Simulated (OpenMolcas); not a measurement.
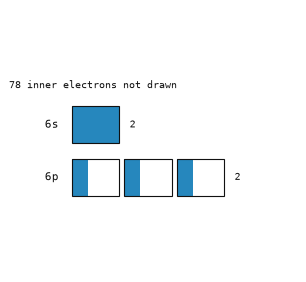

*The outer shells of the leading configuration of the lowest level: a box for each of the 2l + 1 orbitals, shaded by the share of the shell that is filled, with the electron count at the right.*

Run report: Pb, multiconfigurational calculation

System: Pb.
Method: state-averaged SS-RASPT2, IPEA shift 0.1, sigma2 shift 0.3 hartree, closed shells 5d correlated, active space 4 electrons in the shells 6s 6p 6d; RAS3 6d with at most 2 electrons, basis ANO-RCC-VDZP, DKH2 scalar Hamiltonian, spin-orbit coupling by RASSI with atomic mean-field integrals (OpenMolcas).

## Results in brief

| quantity | value |
| --- | --- |
| outcome | converged |
| lowest level | 6p² ³P₀ |
| first excited level | 6p² ³P₁, 7,005 cm⁻¹ |
| energy of the lowest spin-free term | −20862.08094 hartree |
| energy of the lowest spin-orbit level | −20862.12850 hartree |
| CASPT2 correlation energy | −0.3590 hartree |
| largest spread among components of a term | 5.2 cm⁻¹ |
| lowest reference weight | 0.921 |
| hardware | 1 thread of Arm Neoverse V1, 24 GiB of memory available, shared host |
| wall time | 5.6 s |

## Notes

The run is of multi-state type; this report uses its single-state energies. Caveats: extra active shells serve correlation only, their own levels not computed; spin-orbit splittings of 6p ions too small; only configurations of the active space are included; some levels are strong mixtures of terms (leading term under 70 %).

## Input
```
&GATEWAY
Coord
1

Pb 0.0 0.0 0.0
Basis=ANO-RCC-VDZP
Group=XYZ
NoMove
AngMom=0.0 0.0 0.0
AMFI
&SEWARD
&RASSCF
FileOrb=start.orb
Symmetry=1
Spin=3
nActEl=4 0 0
Inactive=20 19
Ras2=1 3
CIRoot=6 6 1
SDav=6
CIMx=300
Iter=120 100
PrWF=0.3
OrbListing=Nothing
MaxOrb=0
Atom
>>> COPY $Project.JobIph JOBPRE
&RASSCF
FileOrb=start.orb
Symmetry=1
Spin=3
nActEl=4 0 2
Inactive=20 19
Ras2=1 3
Ras3=5 0
CIRoot=3 3 1
SDav=211
CIMx=300
Iter=120 100
PrWF=0.3
OrbListing=Nothing
MaxOrb=0
Thrs=2.0e-7 1.0e-1 5.0e-4
Atom
>>> COPY $Project.JobIph JOB001
&RASSCF
FileOrb=start.orb
Symmetry=1
Spin=1
nActEl=4 0 2
Inactive=20 19
Ras2=1 3
Ras3=5 0
CIRoot=24 24 1
SDav=192
CIMx=300
Iter=120 100
PrWF=0.3
OrbListing=Nothing
MaxOrb=0
Thrs=2.0e-7 1.0e-1 5.0e-4
Atom
CIOnly
>>> COPY $Project.JobIph JOB002
&RASSCF
FileOrb=start.orb
Symmetry=2
Spin=5
nActEl=4 0 2
Inactive=20 19
Ras2=1 3
Ras3=5 0
CIRoot=1 1 1
SDav=36
CIMx=300
Iter=120 100
PrWF=0.3
OrbListing=Nothing
MaxOrb=0
Thrs=2.0e-7 1.0e-1 5.0e-4
Atom
>>> COPY $Project.JobIph JOB003
&RASSI
NrOfJobIphs=3 3 6 1
1 2 3
1 2 3 4 5 6
1
IphNames
JOB001
JOB002
JOB003
EJob
SpinOrbit
DIPRint=1.0
SOCoupling=1000.0
Subsets=2
MEES
Property=10
'ANGMOM' 1 'ANGMOM' 2 'ANGMOM' 3 'MLTPL  1' 1 'MLTPL  1' 2 'MLTPL  1' 3
'AMFI' 1 'AMFI' 2 'AMFI' 3 'MLTPL  2' 6
SOProperty=3
'ANGMOM' 1 'ANGMOM' 2 'ANGMOM' 3
>>> COPY JOB001 $Project.JobIph
&CASPT2
Multistate=3 1 2 3
Frozen=15 19
IPEA=0.1
Sig2=0.3
MaxIter=60
WThr=0.0 0.3 0.05
PrWF=0.5
NoMix
>>> COPY JOB002 $Project.JobIph
&CASPT2
Multistate=6 1 2 3 4 5 6
Frozen=15 19
IPEA=0.1
Sig2=0.3
MaxIter=60
WThr=0.0 0.3 0.05
PrWF=0.5
NoMix
>>> COPY JOB003 $Project.JobIph
&CASPT2
Multistate=1 1
Frozen=15 19
IPEA=0.1
Sig2=0.3
MaxIter=60
WThr=0.0 0.3 0.05
PrWF=0.5
NoMix
```

The file start.orb holds starting orbitals from an earlier step. A driver script formed the levels outside the program, from RASSI's spin-orbit matrix and the CASPT2 energies (for multi-state variants, the effective Hamiltonian), averaged over the components of each term or state. The log and the time are those of the CASPT2 step.

Run as:
```bash
OMP_NUM_THREADS=1 MOLCAS_MEM=2252 MOLCAS_PROJECT=a pymolcas a.inp > a.log  # once for each step of the input, in one work folder
```

## Output (extracts)
```
--- CASPT2 ---
Orbital specifications:
      -----------------------

      Symmetry species                           1   2
                                                ag  au
      Frozen orbitals                           15  19
      Inactive orbitals                          5   0
      Active orbitals                            6   3
      Secondary orbitals                        10  10
      Deleted orbitals                           0   0
      Number of basis functions                 36  32
Type of calculation                        MS-CASPT2
      Fock operator                              state-specific
      IPEA shift                                 0.10
      Real shift                                 0.00
      Imaginary shift                            0.00
      Sigma^2 regularizer                        0.30
      The input orbitals will be transformed to quasi-canonical
Reference energy:      -20861.7219042189
      E2 (Non-variational):      -0.3590369904
      Shift correction:          -0.0000020819
      E2 (Variational):          -0.3590390723
      Total energy:          -20862.0809432911
      Residual norm:              0.0000005271
      Reference weight:           0.92484
      Contributions to the CASPT2 correlation energy
      Active & Virtual Only:         -0.0121266641
      One Inactive Excited:          -0.0994164230
      Two Inactive Excited:          -0.2474939032
Reference energy:      -20861.7219042188
      E2 (Non-variational):      -0.3590365029
      Shift correction:          -0.0000020819
      E2 (Variational):          -0.3590385848
      Total energy:          -20862.0809428037
      Residual norm:              0.0000005269
      Reference weight:           0.92484
      Contributions to the CASPT2 correlation energy
      Active & Virtual Only:         -0.0121256323
      One Inactive Excited:          -0.0994169679
      Two Inactive Excited:          -0.2474939027
::    CASPT2 Root  1     Total energy: -20862.08094329
::    CASPT2 Root  2     Total energy: -20862.08094280
::    CASPT2 Root  3     Total energy: -20862.08094363
::    MS-CASPT2 Root  1     Total energy: -20862.08094363
::    MS-CASPT2 Root  2     Total energy: -20862.08094329
::    MS-CASPT2 Root  3     Total energy: -20862.08094280
--- CASPT2 ---
Orbital specifications:
      -----------------------

      Symmetry species                           1   2
                                                ag  au
      Frozen orbitals                           15  19
      Inactive orbitals                          5   0
      Active orbitals                            6   3
      Secondary orbitals                        10  10
      Deleted orbitals                           0   0
      Number of basis functions                 36  32
Type of calculation                        MS-CASPT2
      Fock operator                              state-specific
      IPEA shift                                 0.10
      Real shift                                 0.00
      Imaginary shift                            0.00
      Sigma^2 regularizer                        0.30
      The input orbitals will be transformed to quasi-canonical
Reference energy:      -20861.6885571935
      E2 (Non-variational):      -0.3609271735
      Shift correction:          -0.0000095094
      E2 (Variational):          -0.3609366828
      Total energy:          -20862.0494938763
      Residual norm:              0.0000007304
      Reference weight:           0.92387
      Contributions to the CASPT2 correlation energy
      Active & Virtual Only:         -0.0134227127
      One Inactive Excited:          -0.0999939605
      Two Inactive Excited:          -0.2475105003
Reference energy:      -20861.6885571934
      E2 (Non-variational):      -0.3609504588
      Shift correction:          -0.0000078821
      E2 (Variational):          -0.3609583408
      Total energy:          -20862.0495155342
      Residual norm:              0.0000005474
      Reference weight:           0.92386
      Contributions to the CASPT2 correlation energy
      Active & Virtual Only:         -0.0134226677
      One Inactive Excited:          -0.1000147649
      Two Inactive Excited:          -0.2475130262
::    CASPT2 Root  1     Total energy: -20862.04949388
::    CASPT2 Root  2     Total energy: -20862.04951553
::    CASPT2 Root  3     Total energy: -20862.04951776
::    CASPT2 Root  4     Total energy: -20862.04951554
::    CASPT2 Root  5     Total energy: -20862.04951759
::    CASPT2 Root  6     Total energy: -20862.00701053
::    MS-CASPT2 Root  1     Total energy: -20862.04955077
::    MS-CASPT2 Root  2     Total energy: -20862.04951888
::    MS-CASPT2 Root  3     Total energy: -20862.04951553
::    MS-CASPT2 Root  4     Total energy: -20862.04951017
::    MS-CASPT2 Root  5     Total energy: -20862.04947986
::    MS-CASPT2 Root  6     Total energy: -20862.00699561
--- CASPT2 ---
Orbital specifications:
      -----------------------

      Symmetry species                           1   2
                                                ag  au
      Frozen orbitals                           15  19
      Inactive orbitals                          5   0
      Active orbitals                            6   3
      Secondary orbitals                        10  10
      Deleted orbitals                           0   0
      Number of basis functions                 36  32
Type of calculation                        SS-CASPT2
      Fock operator                              state-specific
      IPEA shift                                 0.10
      Real shift                                 0.00
      Imaginary shift                            0.00
      Sigma^2 regularizer                        0.30
      The input orbitals will be transformed to quasi-canonical
Reference energy:      -20861.5275533732
      E2 (Non-variational):      -0.3255897030
      Shift correction:          -0.0000005796
      E2 (Variational):          -0.3255902826
      Total energy:          -20861.8531436558
      Residual norm:              0.0000001348
      Reference weight:           0.93367
      Contributions to the CASPT2 correlation energy
      Active & Virtual Only:         -0.0050061193
      One Inactive Excited:          -0.0741017774
      Two Inactive Excited:          -0.2464818063
::    CASPT2 Root  1     Total energy: -20861.85314366
```

## Spin-orbit levels, grouped by J and assigned

| Configuration | Level | E (eV) | LS purity (%) | Landé g |
| --- | --- | --- | --- | --- |
| 6p² | ³P₀ | 0 | 88 | – |
| 6p² | ³P₁ | 0.8685 | 100 | 1.501 |
| 6p² | ³P₂ | 1.296 | 67 | 1.335 |
| 6p² | ¹D₂ | 2.573 | 67 | 1.166 |
| 6p² | ¹S₀ | 3.749 | 88 | – |

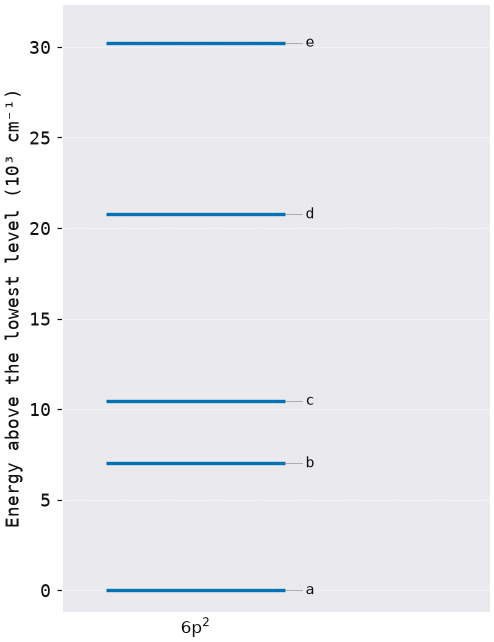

*The lowest computed levels of neutral lead, 5 of them lettered.*

a: 6p² ³P₀ at 0; b: 6p² ³P₁ at 7,000 cm⁻¹; c: 6p² ³P₂ at 10,500 cm⁻¹; d: 6p² ¹D₂ at 20,800 cm⁻¹; e: 6p² ¹S₀ at 30,200 cm⁻¹.

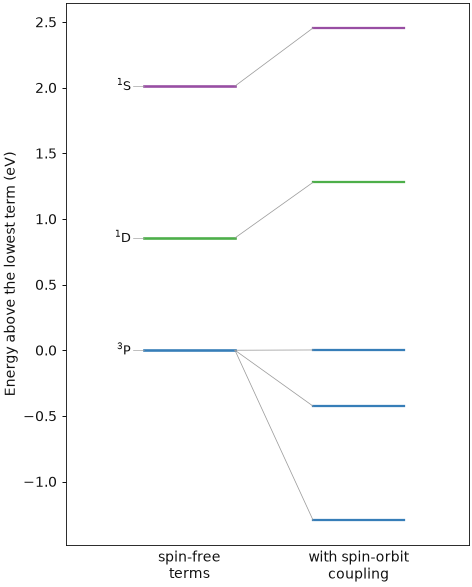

*Terms of neutral lead without and with spin-orbit coupling; the J values are left off.*

³P (at 0) splits over 1.30 eV into J = 0, 1, 2 from the bottom up (normal); ¹D (at 0.855 eV) gives the one level J = 2; ¹S (at 2.01 eV) gives the one level J = 0. The ground level lies 1.29 eV below the lowest term.
